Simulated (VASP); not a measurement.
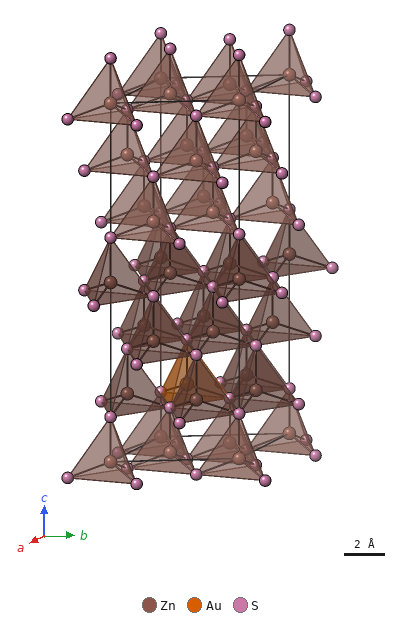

*The structure (polyhedral view of the cell of the calculation, seen slightly off an axis; polyhedra are completed across the faces of the cell).*

# Efg calculation of Zn17AuS18 (charge +1) (part 1 of 3)

- system: Zn17AuS18 (defect cell, 36 atoms in the cell, total charge +1)
- method: Kohn-Sham DFT of a periodic cell, PBE, VASP PAW PBE potentials, recommended, no spin polarisation (VASP 6.6.1)

The structure derives from an entry of the Crystallography Open Database. It belongs to a series of runs on one base structure; here: Au on a Zn site, charge +1, host positions.

### INCAR
```
PREC     = Accurate       # precision mode
ENCUT    = 520            # plane-wave cutoff, eV
EDIFF    = 1E-8           # SCF threshold, eV
ISMEAR   = -1             # smearing method
SIGMA    = 0.01           # smearing width, eV
LREAL    = Auto         
LASPH    = T              # aspherical terms in the spheres
NELM     = 100            # most SCF steps
ALGO     = Fast           # electronic algorithm
ISIF     = 2              # what is computed and relaxed
LWAVE    = F              # write WAVECAR
LCHARG   = F              # write CHGCAR
GGA      = PE             # functional
LEFG     = T            
NELECT   = 322.0        
NBANDS   = 186            # bands
```

### KPOINTS
```
Automatic mesh
0
Gamma
  3 3 1
```

### POSCAR
```
Zn17AuS18
1.0
    5.7180000000      3.3012888392      0.0000000000
   -5.7180000000      3.3012888392      0.0000000000
    0.0000000000      0.0000000000     18.6899900000
Zn Au S
17 1 18
Direct
    0.0000000000      0.0000000000      0.0000000000
    0.3333333333      0.6666666667      0.0000000000
    0.6666666667      0.3333333333      0.0000000000
    0.0000000000      0.0000000000      0.5000000000
    0.3333333333      0.6666666667      0.5000000000
    0.6666666667      0.3333333333      0.5000000000
    0.6666666667      0.0000000000      0.1666700000
    0.0000000000      0.6666666667      0.1666700000
    0.3333333333      1.0000000000      0.6666700000
    0.6666666667      0.6666666666      0.6666700000
    0.0000000000      0.3333333333      0.6666700000
    0.3333333333      1.0000000000      0.3333300000
    0.6666666667      0.6666666666      0.3333300000
    0.0000000000      0.3333333333      0.3333300000
    0.3333333333      0.3333333334      0.8333300000
    0.6666666667      0.0000000000      0.8333300000
    0.0000000000      0.6666666667      0.8333300000
    0.3333333333      0.3333333334      0.1666700000
    0.0000000000      0.0000000000      0.1250000000
    0.3333333333      0.6666666667      0.1250000000
    0.6666666667      0.3333333333      0.1250000000
    0.0000000000      0.0000000000      0.6250000000
    0.3333333333      0.6666666667      0.6250000000
    0.6666666667      0.3333333333      0.6250000000
    0.3333333333      0.3333333334      0.2916700000
    0.6666666667      0.0000000000      0.2916700000
    0.0000000000      0.6666666667      0.2916700000
    0.3333333333      1.0000000000      0.7916700000
    0.6666666667      0.6666666666      0.7916700000
    0.0000000000      0.3333333333      0.7916700000
    0.3333333333      1.0000000000      0.4583300000
    0.6666666667      0.6666666666      0.4583300000
    0.0000000000      0.3333333333      0.4583300000
    0.3333333333      0.3333333334      0.9583300000
    0.6666666667      0.0000000000      0.9583300000
    0.0000000000      0.6666666667      0.9583300000
```

Launch command:
```bash
cat potpaw_PBE.64/Zn/POTCAR potpaw_PBE.64/Au/POTCAR potpaw_PBE.64/S/POTCAR > POTCAR
mpirun -np 1 vasp_std > vasp.out
```

### OSZICAR
```
N       E                     dE             d eps       ncg     rms          rms(c)
DAV:   1     0.333286328884E+04    0.33329E+04   -0.14045E+05  1116   0.208E+03
DAV:   2     0.535628006287E+03   -0.27972E+04   -0.27193E+04  1116   0.536E+02
DAV:   3    -0.732458927943E+02   -0.60887E+03   -0.58386E+03  1188   0.206E+02
DAV:   4    -0.130991137466E+03   -0.57745E+02   -0.57032E+02  1256   0.652E+01
DAV:   5    -0.132881556694E+03   -0.18904E+01   -0.18748E+01  1264   0.117E+01    0.333E+01
RMM:   6    -0.125459235179E+03    0.74223E+01   -0.31599E+01  1256   0.151E+01    0.277E+01
RMM:   7    -0.124921237837E+03    0.53800E+00   -0.76088E+00  1256   0.734E+00    0.127E+01
RMM:   8    -0.124931899098E+03   -0.10661E-01   -0.36784E+00  1265   0.366E+00    0.390E+00
RMM:   9    -0.124782457025E+03    0.14944E+00   -0.65162E-01  1281   0.256E+00    0.222E+00
RMM:  10    -0.124739819345E+03    0.42638E-01   -0.21609E-01  1266   0.117E+00    0.126E+00
RMM:  11    -0.124758733818E+03   -0.18914E-01   -0.66741E-02  1264   0.686E-01    0.119E+00
RMM:  12    -0.124733602603E+03    0.25131E-01   -0.22643E-02  1277   0.415E-01    0.638E-01
RMM:  13    -0.124735986487E+03   -0.23839E-02   -0.80762E-03  1293   0.292E-01    0.636E-01
RMM:  14    -0.124726697852E+03    0.92886E-02   -0.81806E-03  1342   0.202E-01    0.188E-01
RMM:  15    -0.124726545773E+03    0.15208E-03   -0.16186E-03  1355   0.972E-02    0.121E-01
RMM:  16    -0.124726539601E+03    0.61718E-05   -0.46129E-04  1346   0.590E-02    0.823E-02
RMM:  17    -0.124726487085E+03    0.52516E-04   -0.13193E-04  1380   0.263E-02    0.371E-02
RMM:  18    -0.124726495370E+03   -0.82848E-05   -0.26473E-05  1282   0.136E-02    0.334E-02
RMM:  19    -0.124726481440E+03    0.13931E-04   -0.23417E-05  1292   0.127E-02    0.118E-02
RMM:  20    -0.124726480899E+03    0.54047E-06   -0.41489E-06  1299   0.505E-03    0.476E-03
RMM:  21    -0.124726481263E+03   -0.36364E-06   -0.15930E-06  1369   0.277E-03    0.302E-03
RMM:  22    -0.124726481198E+03    0.64589E-07   -0.53171E-07  1266   0.193E-03    0.449E-03
RMM:  23    -0.124726480927E+03    0.27095E-06   -0.19236E-07  1252   0.125E-03    0.103E-03
RMM:  24    -0.124726480981E+03   -0.53282E-07   -0.10259E-07  1089   0.641E-04    0.105E-03
RMM:  25    -0.124726480966E+03    0.14210E-07   -0.17210E-08   790   0.389E-04    0.386E-04
RMM:  26    -0.124726480968E+03   -0.21755E-08   -0.70913E-09   768   0.246E-04
   1 F= -.12472648E+03 E0= -.12472370E+03  d E =-.556678E-02
```

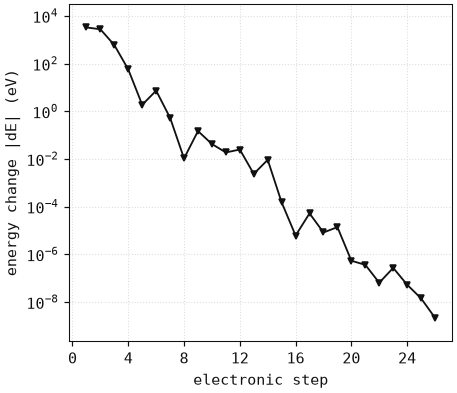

*Convergence of the self-consistent field: energy change |dE| against the electronic step.*

It takes 26 electronic steps. The density is held fixed in the first few steps, and dE rises again when its update begins.

### Parts of OUTCAR
```
PREC = Accurate
   ENCUT = 520
   EDIFF = 1E-8
   ISMEAR = -1
   LREAL = Auto
   LASPH = T
   NELM = 100
   ISIF = 2
   GGA = PE
   NELECT = 322.0

 ion  position               nearest neighbor table
   1  0.000  0.000  0.000-  35 2.33  36 2.33  34 2.33  19 2.34
   2  0.333  0.667  0.000-  36 2.33  34 2.33  35 2.33  20 2.34
   3  0.667  0.333  0.000-  35 2.33  36 2.33  34 2.33  21 2.34
   4  0.000  0.000  0.500-  31 2.33  33 2.33  32 2.33  22 2.34
   5  0.333  0.667  0.500-  31 2.33  33 2.33  32 2.33  23 2.34
   6  0.667  0.333  0.500-  33 2.33  32 2.33  31 2.33  24 2.34
   7  0.667  0.000  0.167-  19 2.33  21 2.33  20 2.33  26 2.34
   8  0.000  0.667  0.167-  19 2.33  20 2.33  21 2.33  27 2.34
   9  0.333  0.000  0.667-  22 2.33  23 2.33  24 2.33  28 2.34
  10  0.667  0.667  0.667-  24 2.33  22 2.33  23 2.33  29 2.34
  11  0.000  0.333  0.667-  22 2.33  24 2.33  23 2.33  30 2.34
  12  0.333  0.000  0.333-  27 2.33  25 2.33  26 2.33  31 2.34
  13  0.667  0.667  0.333-  27 2.33  25 2.33  26 2.33  32 2.34
  14  0.000  0.333  0.333-  25 2.33  26 2.33  27 2.33  33 2.34
  15  0.333  0.333  0.833-  30 2.33  29 2.33  28 2.33  34 2.34
  16  0.667  0.000  0.833-  30 2.33  29 2.33  28 2.33  35 2.34
  17  0.000  0.667  0.833-  29 2.33  28 2.33  30 2.33  36 2.34
  18  0.333  0.333  0.167-  20 2.33  19 2.33  21 2.33  25 2.34
  19  0.000  0.000  0.125-   7 2.33   8 2.33  18 2.33   1 2.34
  20  0.333  0.667  0.125-   8 2.33  18 2.33   7 2.33   2 2.34
  21  0.667  0.333  0.125-   7 2.33   8 2.33  18 2.33   3 2.34
  22  0.000  0.000  0.625-   9 2.33  11 2.33  10 2.33   4 2.34
  23  0.333  0.667  0.625-   9 2.33  11 2.33  10 2.33   5 2.34
  24  0.667  0.333  0.625-  11 2.33  10 2.33   9 2.33   6 2.34
  25  0.333  0.333  0.292-  14 2.33  13 2.33  12 2.33  18 2.34
  26  0.667  0.000  0.292-  14 2.33  13 2.33  12 2.33   7 2.34
  27  0.000  0.667  0.292-  13 2.33  12 2.33  14 2.33   8 2.34
  28  0.333  0.000  0.792-  17 2.33  15 2.33  16 2.33   9 2.34
  29  0.667  0.667  0.792-  17 2.33  15 2.33  16 2.33  10 2.34
  30  0.000  0.333  0.792-  15 2.33  16 2.33  17 2.33  11 2.34
  31  0.333  0.000  0.458-   4 2.33   5 2.33   6 2.33  12 2.34
  32  0.667  0.667  0.458-   6 2.33   4 2.33   5 2.33  13 2.34
  33  0.000  0.333  0.458-   4 2.33   6 2.33   5 2.33  14 2.34
  34  0.333  0.333  0.958-   2 2.33   1 2.33   3 2.33  15 2.34
  35  0.667  0.000  0.958-   1 2.33   3 2.33   2 2.33  16 2.34
  36  0.000  0.667  0.958-   1 2.33   2 2.33   3 2.33  17 2.34

  LATTYP: Found a hexagonal cell.
 ALAT       =     6.6025776784
 C/A-ratio  =     2.8307111117

  Lattice vectors:

 A1 = (   5.7180000000,   3.3012888392,   0.0000000000)
 A2 = (  -5.7180000000,   3.3012888392,   0.0000000000)
 A3 = (   0.0000000000,   0.0000000000,  18.6899900000)

Analysis of symmetry for initial positions (statically):
=====================================================================
 Subroutine PRICEL returns:
 Original cell was already a primitive cell.

 Routine SETGRP: Setting up the symmetry group for a
 hexagonal supercell.

 Subroutine GETGRP returns: Found  6 space group operations
 (whereof  2 operations were pure point group operations)
 out of a pool of 24 trial point group operations.

The static configuration has the point symmetry C_1h.
 The point group associated with its full space group is C_3v.

Analysis of symmetry for dynamics (positions and initial velocities):
=====================================================================
 Subroutine PRICEL returns:
 Original cell was already a primitive cell.

 Routine SETGRP: Setting up the symmetry group for a
 hexagonal supercell.

 Subroutine GETGRP returns: Found  6 space group operations
 (whereof  2 operations were pure point group operations)
 out of a pool of 24 trial point group operations.

The dynamic configuration has the point symmetry C_1h.
 The point group associated with its full space group is C_3v.

 Subroutine INISYM returns: Found  6 space group operations
 (whereof  2 operations are pure point group operations),
 and found     1 'primitive' translations

----------------------------------------------------------------------------------------

                                     Primitive cell

  volume of cell :     705.6133

  direct lattice vectors                    reciprocal lattice vectors
     5.718000000  3.301288839  0.000000000     0.087443162  0.151455999  0.000000000
    -5.718000000  3.301288839  0.000000000    -0.087443162  0.151455999  0.000000000
     0.000000000  0.000000000 18.689990000     0.000000000  0.000000000  0.053504577

  length of vectors
     6.602577678  6.602577678 18.689990000     0.174886324  0.174886324  0.053504577

  position of ions in fractional coordinates (direct lattice)
     0.000000000  0.000000000  0.000000000
     0.333333333  0.666666667  0.000000000
     0.666666667  0.333333333  0.000000000
     0.000000000  0.000000000  0.500000000
     0.333333333  0.666666667  0.500000000
     0.666666667  0.333333333  0.500000000
     0.666666667  1.000000000  0.166670000
     1.000000000  0.666666667  0.166670000
     0.333333333  1.000000000  0.666670000
     0.666666667  0.666666667  0.666670000
     1.000000000  0.333333333  0.666670000
     0.333333333  1.000000000  0.333330000
     0.666666667  0.666666667  0.333330000
     1.000000000  0.333333333  0.333330000
     0.333333333  0.333333333  0.833330000
     0.666666667  1.000000000  0.833330000
     1.000000000  0.666666667  0.833330000
     0.333333333  0.333333333  0.166670000
     0.000000000  0.000000000  0.125000000
     0.333333333  0.666666667  0.125000000
     0.666666667  0.333333333  0.125000000
     0.000000000  0.000000000  0.625000000
     0.333333333  0.666666667  0.625000000
     0.666666667  0.333333333  0.625000000
     0.333333333  0.333333333  0.291670000
     0.666666667  1.000000000  0.291670000
     1.000000000  0.666666667  0.291670000
     0.333333333  1.000000000  0.791670000
     0.666666667  0.666666667  0.791670000
     1.000000000  0.333333333  0.791670000
     0.333333333  1.000000000  0.458330000
     0.666666667  0.666666667  0.458330000
     1.000000000  0.333333333  0.458330000
     0.333333333  0.333333333  0.958330000
     0.666666667  1.000000000  0.958330000
     1.000000000  0.666666667  0.958330000

  ion indices of the primitive-cell ions
   primitive index   ion index
                 1           1
                 2           2
                 3           3
                 4           4
                 5           5
                 6           6
                 7           7
                 8           8
                 9           9
                10          10
                11          11
                12          12
                13          13
                14          14
                15          15
                16          16
                17          17
                18          18
                19          19
                20          20
                21          21
                22          22
                23          23
                24          24
                25          25
                26          26
                27          27
                28          28
                29          29
                30          30
                31          31
                32          32
                33          33
                34          34
                35          35
                36          36

----------------------------------------------------------------------------------------

 KPOINTS: Automatic mesh

Automatic generation of k-mesh.
 Grid dimensions read from file:
 generate k-points for:    3    3    1

 Generating k-lattice:

  Cartesian coordinates                     Fractional coordinates (reciprocal lattice)
     0.029147721  0.050485333  0.000000000     0.333333333 -0.000000000  0.000000000
    -0.029147721  0.050485333  0.000000000    -0.000000000  0.333333333  0.000000000
     0.000000000  0.000000000  0.053504577     0.000000000  0.000000000  1.000000000

  Length of vectors
     0.058295441  0.058295441  0.053504577

  Shift w.r.t. Gamma in fractional coordinates (k-lattice)
     0.000000000  0.000000000  0.000000000

 Subroutine IBZKPT returns following result:
 ===========================================

 Found      3 irreducible k-points:

 Following reciprocal coordinates:
            Coordinates               Weight
  0.000000  0.000000  0.000000      1.000000
  0.333333  0.000000  0.000000      6.000000
  0.333333  0.333333  0.000000      2.000000
   k-points           NKPTS =      3   k-points in BZ     NKDIM =      3   number of bands    NBANDS=    186
   number of dos      NEDOS =    301   number of ions     NIONS =     36
   total plane-waves  NPLWV = 350000
   dimension x,y,z NGX =    50 NGY =   50 NGZ =  140
   dimension x,y,z NGXF=   100 NGYF=  100 NGZF=  280
   ions per type =              17   1  18
   NGX,Y,Z   is equivalent  to a cutoff of  12.59, 12.59, 12.45 a.u.
   NGXF,Y,Z  is equivalent  to a cutoff of  25.18, 25.18, 24.91 a.u.
 SYSTEM =  unknown system
   PREC   = accura    normal or accurate (medium, high low for compatibility)
   ISTART =      0    job   : 0-new  1-cont  2-samecut
   ICHARG =      2    charge: 1-file 2-atom 10-const
   ISPIN  =      1    spin polarized calculation?
   LNONCOLLINEAR =      F non collinear calculations
   LSORBIT =      F    spin-orbit coupling
   LASPH  =      T    aspherical Exc in radial PAW
   ENCUT  =  520.0 eV  38.22 Ry    6.18 a.u.  12.28 12.28 34.75*2*pi/ulx,y,z
   NELM   =    100;   NELMIN=  2; NELMDL= -5     # of ELM steps
   EDIFF  = 0.1E-07   stopping-criterion for ELM
   LREAL  =      T    real-space projection
   EDIFFG = 0.1E-06   stopping-criterion for IOM
   NSW    =      0    number of steps for IOM
   IBRION =     -1    ionic relax: 0-MD 1-quasi-New 2-CG
   NFREE  =      0    steps in history (QN), initial steepest desc. (CG)
   ISIF   =      2    stress and relaxation
   ISYM   =      2    0-nonsym 1-usesym 2-fastsym
   POTIM  = 0.5000    time-step for ionic-motion
   TEBEG  =    0.0;   TEEND  =   0.0 temperature during run
   PSTRESS=    0.0 pullay stress
   NELECT =     322.0000    total number of electrons
   NUPDOWN=      -1.0000    fix difference up-down
   EMIN   =  10.00;   EMAX   =-10.00  energy-range for DOS
   EFERMI =   0.00;   METHOD = LEGACY
   ISMEAR =    -1;   SIGMA  =   0.01  broadening in eV -4-tet -1-fermi 0-gaus
   EFERMI_NEDOS =   21; number of points for ismear=-14 and -15
   IALGO  =     68    algorithm
   IMIX   =      4    mixing-type and parameters
     AMIX     =   0.40;   BMIX     =  1.00
     AMIX_MAG =   1.60;   BMIX_MAG =  1.00
  volume/ion in A,a.u.               =      19.60       132.27
  Fermi-wavevector in a.u.,A,eV,Ry     =   1.260389  2.381790 21.613943  1.588580
  Thomas-Fermi vector in A             =   2.393901
   LORBIT       =      0    0 simple, 1 ext, 2 COOP (PROOUT), +10 PAW based schemes
   GGA     = PE    functional components
   LHFCALC =     F    Hartree Fock is set to
   AEXX    =    0.0000 exact exchange contribution
   IVDW    =     0    specifies the selected vdW correction
   LEPSILON=     F    determine dielectric tensor
   LRPA    =     F    only Hartree local field effects (RPA)
 non-spin polarized calculation
 RMM-DIIS sequential band-by-band and
  energy-cutoff  :      520.00
  volume of cell :      705.61
 maximum number of plane-waves:     19101
 NGX is ok and might be reduce to    50
   NGX = 25   NGY = 25   NGZ = 69

 number of electron     322.0000018 magnetization

 Free energy of the ion-electron system (eV)
  ---------------------------------------------------
  ext. energy  EPLUGINS =         0.00000000
  ---------------------------------------------------
  free energy    TOTEN  =      -124.72648097 eV
```

Run time: the VASP run behind this (36 atoms in its input) needed 20 min (wall time) on one MPI rank of AMD EPYC 7R43 (Zen 3). The machine was shared with other jobs, which can slow a run.
